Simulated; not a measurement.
**C: relaxation**

The task: find the equilibrium structure of C.

Computed with an electronic-structure code (DFT r2SCAN, scalar-relativistic, plane waves, PAW, unless a step's input says otherwise).

**Experimental background.**

From “Characterization of the Materials Synthesized by High Pressure-High Temperature Treatment of a Polymer Derived t-BC2N Ceramic”, 2011, pmc:5448883, for a powder of C: lattice constant a 3.567 Å.

The results are compared with them further down.

### Step 1. Starting point

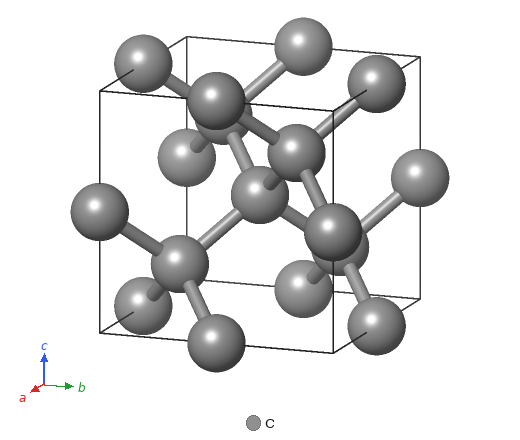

The starting structure, seen slightly off an axis (carbon grey). The cell drawn here is the conventional one.

Coordinates:

```cif
data_structure
_symmetry_space_group_name_H-M 'P 1'
_symmetry_Int_Tables_number 1
_cell_length_a 2.5221
_cell_length_b 2.5221
_cell_length_c 2.5221
_cell_angle_alpha 60.000
_cell_angle_beta 60.000
_cell_angle_gamma 60.000
_cell_volume 11.34
loop_
_atom_site_label
_atom_site_type_symbol
_atom_site_fract_x
_atom_site_fract_y
_atom_site_fract_z
_atom_site_occupancy
C1 C 0.50000 0.50000 0.50000 1
C2 C 0.75000 0.75000 0.75000 1
```

Source of the structure: the Crystallography Open Database.

### Step 2. Quick check of gap, pressure and forces

Contents of input.yaml:

```yaml
crystal:
  lattice:
    - [0.0, 1.7834, 1.7834]
    - [1.7834, 0.0, 1.7834]
    - [1.7834, 1.7834, 0.0]
  atoms:
    - { symbol: C, position: [0.5, 0.5, 0.5] }
    - { symbol: C, position: [0.75, 0.75, 0.75] }
basis:
  ecutwfc: 500
kpoints:
  mp_grid: { grid: [8, 8, 8] }
hamiltonian:
  xc: r2scan
scf:
  occupations: { method: gaussian, width: 0.1 }
output:
  forces: true
  stress: true
  eigenvalues: true
```

The run is started by

```
$ dft run input.yaml --threads 4 --pin off --max-ram 12288MiB --backend cpu --events-out ev --progress --plain --runs-dir out
```

Log, cut to the lines that bear on the results:

```text
[...]
SCF converged after 6 iterations
Free energy (F): -503.110181 eV
[...]
E sigma→0 (E₀):  -503.110181 eV
Fermi energy:    15.463915 eV
[...]
--- Forces (eV/Å), atoms counted from 1 ---
  atom   1  C      0.00000000    -0.00000000     0.00000000
  atom   2  C      0.00000000    -0.00000000    -0.00000000
[...]
--- Stress (GPa, compression-positive) ---
       -2.439008       0.000000      -0.000000
       -0.000000      -2.439008       0.000000
        0.000000      -0.000000      -2.439008
  P = ⅓ Tr σ = -2.4390 GPa (-24.390 kbar)
--- Band table (eV; the first three rows and the last of 29) ---
  k-point 0: bands = ["-9.3843", "13.2879", "13.2879", "13.2879", "19.1678", "19.1678", "19.1678", "27.0600"]
[...]
```

It took 0.63 s on 4 threads of Intel Xeon Platinum 8375C at 2.90GHz (Ice Lake), shared host; peak memory 0.33 GiB.

From the probe: pressure -2.4 GPa, largest force 0.00 eV/Å, gap on this mesh 4.35 eV. The gap decides the next run's mesh: 12×12×12 points and a smearing of 0.02 eV.

### Step 3. Relaxing cell and atoms

input.yaml, as its differences from that of step 2:

```diff
@@ -11,3 +11,3 @@
 kpoints:
-  mp_grid: { grid: [8, 8, 8] }
+  mp_grid: { grid: [12, 12, 12] }
 hamiltonian:
@@ -15,3 +15,3 @@
 scf:
-  occupations: { method: gaussian, width: 0.1 }
+  occupations: { method: gaussian, width: 0.02 }
 output:
@@ -20 +20,6 @@
   eigenvalues: true
+relax:
+  adjacent_minimum: "off"
+  f_tol: 0.005
+  max_steps: 80
+  cell: { stress_tol: 0.05 }
```

The run is started by

```
$ dft run input.yaml --threads 4 --pin off --max-ram 12288MiB --backend cpu --events-out ev --progress --plain --runs-dir out
```

Log:

```text
Warning: RAYON_NUM_THREADS=4 ignored (pool sized by the plan → 4); use --threads N
Engine: dft, x86_64-unknown-linux-gnu
Pseudopotentials: kind: paw
Pseudopotential: C, paw, valence charge 4, recommended cutoff 500 eV (meta_gga), C.paw
Functional definition: r2SCAN
  parameter k0 = 0.174
  parameter k1 = 0.065
  parameter a1 = 4.9479
  exchange = r2scan_x(k0 = k0, k1 = k1, a1 = a1)
  correlation = r2scan_c
Crystal: 2 atoms, lattice volume = 11.344 Å³
Basis set: ecut = 500 eV, 283 PW (Γ), exchange–correlation on 80×80×80 points (64 copies of the dense FFT grid, shifted against one another)
Bands: 8, of which v1, the nominal top of the filled ones, is band 4 counted from 1 (3 counted from 0)
Symmetry: 48 space group operations
Space group: Fd-3m (ITA 227), of the structure as read, at distance tolerance 2.2e-5 Å
k-points: 72 of 1728
Non-local potential: C, projectors of the file, l = 0: 2, l = 1: 2, l = 2: 1
PAW form: soft (Blöchl's): semilocal exchange-correlation on the pseudo side does not see the compensation charge
PAW frozen core: C, regenerated for the run's functional (the file was generated under x = pbe(κ = 0.804, μ = 0.2195149727645171), c = pbe(β = 0.06672455060314922))
PAW one-centre angular grid: C, 302 points (default); XC on 239 of its mesh's 2573 points in the sphere
Initial density: superposition of atomic densities (neutral atoms: chi_scale 0, normalization atom), corrected by the library's trained network
Initial wavefunctions: pseudopotential atomic-orbital guess
Functional: x = r2scan, c = r2scan; τ floored in thin density (d = 2e-4 eV/Å³)
SCF iter   1: F=—  HF=-503.055280 eV  |F-HF|=—  |Δ(HF+E_count)|=         —  Δρ=8.85e-3  dr2=2.39e-3  dr2_τ=3.81e-1  ethr=1.77e-3  ⟨swp⟩=5.5  Hψ=4039  notcnv=0
preconditioner: auto → none  [insulator: Δε(μ)=4.317 eV  Ē_g=20.783 eV  σ=0.020 eV  W_gap=1.00  n_scr=0 (ndim 8)  ℏωp=31.2 eV  f_vac=0.000  D(μ)=0.00/eV (n_scr^D=0)  ε∞_Penn≈3.3]
SCF iter   2: F=—  HF=-503.110989 eV  |F-HF|=—  |Δ(HF+E_count)|=   5.57e-2  Δρ=5.57e-3  dr2=9.73e-4  dr2_τ=5.74e-5  ethr=2.98e-5  ⟨swp⟩=2.7  Hψ=1811  notcnv=0
SCF iter   3: F=—  HF=-503.111014 eV  |F-HF|=—  |Δ(HF+E_count)|=   2.54e-5  Δρ=1.86e-3  dr2=1.17e-4  dr2_τ=1.62e-5  ethr=1.22e-5  ⟨swp⟩=3.0  Hψ=1084  notcnv=0
SCF iter   4: F=—  HF=-503.111047 eV  |F-HF|=—  |Δ(HF+E_count)|=   3.33e-5  Δρ=3.83e-4  dr2=4.94e-6  dr2_τ=3.18e-7  ethr=1.47e-6  ⟨swp⟩=1.4  Hψ=648  notcnv=0
SCF iter   5: F=—  HF=-503.111052 eV  |F-HF|=—  |Δ(HF+E_count)|=   4.36e-6  Δρ=9.18e-5  dr2=2.87e-7  dr2_τ=3.14e-8  ethr=6.17e-8  ⟨swp⟩=1.5  Hψ=690  notcnv=0
SCF iter   6: F=-503.111052 eV  HF=-503.111052 eV  |F-HF|=7.95e-10  |Δ(HF+E_count)|=   1.71e-7  Δρ=5.38e-6  dr2=9.33e-10  dr2_τ=1.36e-10  ethr=1.25e-9  ⟨swp⟩=5.2  Hψ=2891  notcnv=0
SCF 1 converged in 6 iterations: F = -503.111052 eV  dr2 = 9.33e-10
relax step   1: F+E_penalty+E_count = -503.11105189 eV  Δ(F+E_penalty+E_count) = +0.000e0 eV  max|allowed force component| = 3.469e-17 eV/Å  Δτ_max = 0.0000 Å  P = -2.443 GPa  Ω = 11.344 Å³  (6 SCF iters, dr2 threshold 1.00e-7 eV, accepted)
Crystal: 2 atoms, lattice volume = 11.306 Å³
Initial density: handed on by an earlier stage of this run
Initial wavefunctions: those handed on with the density
iter 1 solved again at ethr=8.37e-7 eV; its pass at ethr=3.10e-3 eV (dr2=6.70e-5 eV) is discarded
SCF iter   1: F=—  HF=-503.111429 eV  |F-HF|=—  |Δ(HF+E_count)|=         —  Δρ=8.09e-4  dr2=6.43e-5  dr2_τ=7.09e-5  ethr=8.37e-7  ⟨swp⟩=1.0  Hψ=4249  notcnv=0
preconditioner: auto → none  [insulator: Δε(μ)=4.382 eV  Ē_g=20.798 eV  σ=0.020 eV  W_gap=1.00  n_scr=0 (ndim 8)  ℏωp=31.2 eV  f_vac=0.000  D(μ)=0.00/eV (n_scr^D=0)  ε∞_Penn≈3.3]
SCF iter   2: F=—  HF=-503.111475 eV  |F-HF|=—  |Δ(HF+E_count)|=   4.59e-5  Δρ=3.43e-4  dr2=1.18e-5  dr2_τ=4.03e-7  ethr=8.04e-7  ⟨swp⟩=2.0  Hψ=821  notcnv=0
SCF iter   3: F=-503.111473 eV  HF=-503.111473 eV  |F-HF|=5.06e-9  |Δ(HF+E_count)|=   1.60e-6  Δρ=2.51e-5  dr2=3.54e-8  dr2_τ=4.52e-9  ethr=2.50e-9  ⟨swp⟩=3.9  Hψ=3274  notcnv=0
SCF 2 converged in 3 iterations: F = -503.111473 eV  dr2 = 3.54e-8
relax step   2: F+E_penalty+E_count = -503.11147308 eV  Δ(F+E_penalty+E_count) = -4.212e-4 eV  max|allowed force component| = 1.110e-16 eV/Å  Δτ_max = 0.0000 Å  P = -0.951 GPa  Ω = 11.306 Å³  energy of the carried Pulay correction = +1.796e-5 eV  (3 SCF iters, dr2 threshold 2.00e-7 eV, accepted)
Crystal: 2 atoms, lattice volume = 11.282 Å³
iter 1 solved again at ethr=3.19e-7 eV; its pass at ethr=3.10e-3 eV (dr2=2.55e-5 eV) is discarded
SCF iter   1: F=—  HF=-503.111538 eV  |F-HF|=—  |Δ(HF+E_count)|=         —  Δρ=4.96e-4  dr2=2.44e-5  dr2_τ=2.86e-5  ethr=3.19e-7  ⟨swp⟩=1.0  Hψ=4247  notcnv=0
preconditioner: auto → none  [insulator: Δε(μ)=4.386 eV  Ē_g=20.830 eV  σ=0.020 eV  W_gap=1.00  n_scr=0 (ndim 8)  ℏωp=31.3 eV  f_vac=0.000  D(μ)=0.00/eV (n_scr^D=0)  ε∞_Penn≈3.3]
SCF iter   2: F=—  HF=-503.111557 eV  |F-HF|=—  |Δ(HF+E_count)|=   1.92e-5  Δρ=2.13e-4  dr2=4.55e-6  dr2_τ=1.56e-7  ethr=3.06e-7  ⟨swp⟩=2.0  Hψ=824  notcnv=0
SCF iter   3: F=-503.111556 eV  HF=-503.111556 eV  |F-HF|=2.14e-9  |Δ(HF+E_count)|=   4.96e-7  Δρ=1.67e-5  dr2=1.56e-8  dr2_τ=1.91e-9  ethr=2.50e-9  ⟨swp⟩=3.5  Hψ=2720  notcnv=0
SCF 3 converged in 3 iterations: F = -503.111556 eV  dr2 = 1.56e-8
relax step   3: F+E_penalty+E_count = -503.11155619 eV  Δ(F+E_penalty+E_count) = -8.311e-5 eV  max|allowed force component| = 2.035e-16 eV/Å  Δτ_max = 0.0000 Å  P = +0.003 GPa  Ω = 11.282 Å³  energy of the carried Pulay correction = +2.937e-5 eV  (3 SCF iters, dr2 threshold 2.00e-7 eV, accepted)
Initial wavefunctions: pseudopotential atomic-orbital guess (no wavefunctions were taken with the density)
iter 1 solved again at ethr=2.14e-8 eV; its pass at ethr=3.10e-3 eV (dr2=1.71e-6 eV) is discarded
SCF iter   1: F=—  HF=-503.111524 eV  |F-HF|=—  |Δ(HF+E_count)|=         —  Δρ=2.09e-5  dr2=1.55e-8  dr2_τ=7.04e-9  ethr=2.14e-8  ⟨swp⟩=3.0  Hψ=5687  notcnv=0
preconditioner: auto → none  [insulator: Δε(μ)=4.385 eV  Ē_g=20.830 eV  σ=0.020 eV  W_gap=1.00  n_scr=0 (ndim 8)  ℏωp=31.3 eV  f_vac=0.000  D(μ)=0.00/eV (n_scr^D=0)  ε∞_Penn≈3.3]
SCF iter   2: F=—  HF=-503.111524 eV  |F-HF|=—  |Δ(HF+E_count)|=   2.88e-7  Δρ=9.91e-6  dr2=2.90e-9  dr2_τ=4.29e-10  ethr=1.94e-10  ⟨swp⟩=1.8  Hψ=724  notcnv=0
SCF iter   3: F=-503.111524 eV  HF=-503.111524 eV  |F-HF|=4.15e-11  |Δ(HF+E_count)|=   3.18e-9  Δρ=8.24e-7  dr2=1.17e-11  dr2_τ=5.79e-12  ethr=1.00e-12  ⟨swp⟩=4.5  Hψ=2689  notcnv=0
SCF 4 converged in 3 iterations: F = -503.111524 eV  dr2 = 1.17e-11
relax step   4: F+E_penalty+E_count = -503.11152400 eV  Δ(F+E_penalty+E_count) = +3.218e-5 eV  max|allowed force component| = 7.401e-17 eV/Å  Δτ_max = 0.0000 Å  P = +0.005 GPa  Ω = 11.282 Å³  stress off target by 5.41e-3 GPa  SCF on the basis re-selected at this cell (its energy is not comparable with the rows above)  (3 SCF iters)
basis re-selected at this cell: Δ(F+E_penalty+E_count) = +3.218e-5 eV, ΔP = +0.002 GPa vs the last step (what re-selecting the basis moved, of the pressure what is left beyond the Pulay correction that the steps carried, after the strain that the cell walked since its last selection, with what the two solves' SCF thresholds leave and, on support functions, any second-order correction that the steps lacked; it is no measure of the basis error at this ecutwfc). This SCF's stress stands 5.41e-3 GPa from its target on what of the cell is left free (relax.cell.stress_tol is 5.00e-2 GPa) and its largest allowed force component is 7.40e-17 eV/Å (relax.f_tol is 5.00e-3 eV/Å): within both
SCF converged after 3 iterations
Free energy (F): -503.111524 eV
Harris-Foulkes:  -503.111524 eV  (|F-HF|=4.15e-11)
Internal energy: -503.111524 eV  (E = F + TS)
E sigma→0 (E₀):  -503.111524 eV
Fermi energy:    15.579533 eV
--- Per-component energies (eV) ---
  E_band       = 30.778521
  E_kinetic    = 184.519148
  E_local      = -120.752009  (includes V_loc(G=0)·N_el)
  E_nonlocal   = 52.587081
  E_hartree    = 26.605630
  E_xc         = -95.961490
  E_vxc        = -132.608641  (∫ρ·V_xc dr)
  E_paw        = -201.467953  (= ΣΔE_a)
  E_vpaw       = -13.175427  (= ΣTr[D̂ρ^β])
  E_aug_tail   = 0.000008  (compensation charges beyond the density's cutoff)
  E_vtau       = 6.997117  (kinetic-family band-sum trace: ∫τ·v_τ [+ j·A + Jᵃ·Aᵃ] dr)
  E_ewald      = -348.592390
  E_core_change = -0.049547  (= ΣΔE_core)
  E_smearing   = -0.000000  (= −TS)
  E_closure    = -0.000000  (closes the sum)
  Σ components = -503.111524   (vs F -503.111524, Δ=0.00e0)
--- Forces (eV/Å), atoms counted from 1 ---
  atom   1  C     -0.00000000    -0.00000000     0.00000000
  atom   2  C      0.00000000     0.00000000     0.00000000
  max |Σ_I F_I| component: 1.34e-16 eV/Å
--- Stress (GPa, compression-positive) ---
        0.005407      -0.000000      -0.000000
       -0.000000       0.005407      -0.000000
       -0.000000      -0.000000       0.005407
  P = ⅓ Tr σ = 0.0054 GPa (0.054 kbar)
--- Band table (eV; the first three rows and the last of 72) ---
  k-point 0: bands = ["-9.3611", "13.3869", "13.3869", "13.3869", "19.2824", "19.2824", "19.2824", "27.2901"]
  k-point 1: bands = ["-9.1596", "12.0710", "13.0422", "13.0422", "19.7351", "19.7351", "20.0478", "27.4932"]
  k-point 2: bands = ["-8.5578", "9.3746", "12.2948", "12.2948", "20.7171", "20.7171", "21.1845", "28.0784"]
  k-point 71: bands = ["0.5600", "0.5600", "4.6415", "4.6415", "24.6831", "24.6831", "26.3780", "26.3780"]
--- Relaxed structure (3 steps of the walk, 3 accepted, 1 SCFs on fresh bases) ---
  F+E_penalty+E_count = -503.11152400 eV   max|allowed force component| = 7.401e-17 eV/Å   (the final SCF, on the basis selected at the relaxed cell)
  cell:  # Å, volume = 11.2822 Å³
    - [-3.5986064982325098e-34, 1.7801417199117513, 1.7801417199117513]
    - [1.7801417199117513, -2.2292252643918205e-34, 1.7801417199117513]
    - [1.7801417199117513, 1.7801417199117513, 4.139989776727667e-35]
  atoms:
    - { symbol: C, position: [0.5, 0.5, 0.5] }
    - { symbol: C, position: [0.75, 0.75, 0.75] }
```

Wall time 2.4 s (4 threads of Intel Xeon Platinum 8375C at 2.90GHz (Ice Lake), shared host); peak memory 0.35 GiB.

The steps of the relaxation:

| step | E - E(step 1) (eV/cell) | largest force component (eV/Å) | pressure (GPa) | volume (Å³) |
| --- | --- | --- | --- | --- |
| 1 | 0.0000 | 0.0000 | -2.44 | 11.34 |
| 2 | -0.0004 | 0.0000 | -0.95 | 11.31 |
| 3 | -0.0005 | 0.0000 | 0.00 | 11.28 |
| 4 | -0.0005 | 0.0000 | 0.01 | 11.28 |

Step 1 is the start. Step 4 repeats the geometry before it on a plane-wave basis chosen anew for that cell, so its energy need not be comparable with the rows above.

Lengths and angles in the start's conventional setting:

|  | before | after | change |
| --- | --- | --- | --- |
| a (Å) | 3.567 | 3.560 | -0.2 % |
| b (Å) | 3.567 | 3.560 | -0.2 % |
| c (Å) | 3.567 | 3.560 | -0.2 % |
| volume (Å³/atom) | 5.67 | 5.64 | -0.5 % |
| shortest distance (Å) | 1.544 | 1.542 | -0.2 % |
| space group (0.01 Å) | Fd-3m | Fd-3m | same |

The run keeps the 48 symmetry operations of the start, so it could not have lowered the symmetry.

### Step 4. Results

| quantity | value |
| --- | --- |
| relaxed cell (conventional) | a = 3.560 Å, b = 3.560 Å, c = 3.560 Å, α = 90.00°, β = 90.00°, γ = 90.00° |
| space group (0.01 Å) | Fd-3m (No. 227) |
| volume | 5.64 Å³/atom |
| gap on the mesh | 4.39 eV |

**Reading.** The relaxed volume is 0.5 % smaller than at the start. The start is a reported cell, which holds thermal expansion that this zero-temperature run lacks. Against the measured lattice constant a of C, 3.567 Å (powder; quoted in “Characterization of the Materials Synthesized by High Pressure-High Temperature Treatment of a Polymer Derived t-BC2N Ceramic”, 2011, pmc:5448883), the calculated 3.560 Å is off by -0.2 %. That is the cell relaxed with r2SCAN, without thermal expansion or zero-point motion.

The gaps are Kohn-Sham values of a semilocal functional, not quasiparticle or optical gaps. Such gaps usually fall short of the measured ones.
